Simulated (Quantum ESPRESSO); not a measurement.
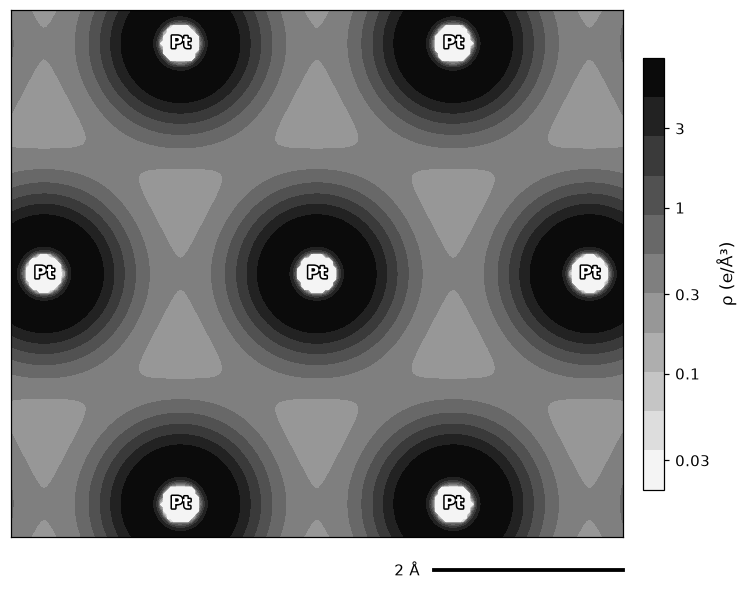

Figure. Pt. Valence charge density (pseudo) on the (011) plane of the conventional cell.

Space group I4/mmm; computed pressure about −19 GPa in this cell.

Method: Kohn-Sham DFT of a periodic cell, PBEsol, SSSP 1.3 efficiency PBE (Quantum ESPRESSO).

The density is the valence pseudo-density of a pseudopotential calculation; it isn't the true density close to the nuclei.

```
Pt
1.0
     2.03934   -2.03934    0.00000
     2.03934    2.03934    0.00000
     0.00000    0.00000    3.92180
Pt
2
Direct
  0.00000 0.00000 0.00000
  0.50000 0.50000 0.50000
```

Question: Describe what can be read from this map.

Answer: Atoms in the plane: Pt. Pt–Pt (2.83 Å): ρ at the midpoint is about 0.34 e/Å³. Pt–Pt (2.88 Å): the density is about 0.31 e/Å³ at the midpoint. Between the atoms the lowest density in this plane is 0.23 e/Å³.

The PBEsol single point behind this took 15 s of wall time on one thread of AMD EPYC 7B13 (Zen 3). The host was shared, so the time is rough. Quantum ESPRESSO was version 7.5.
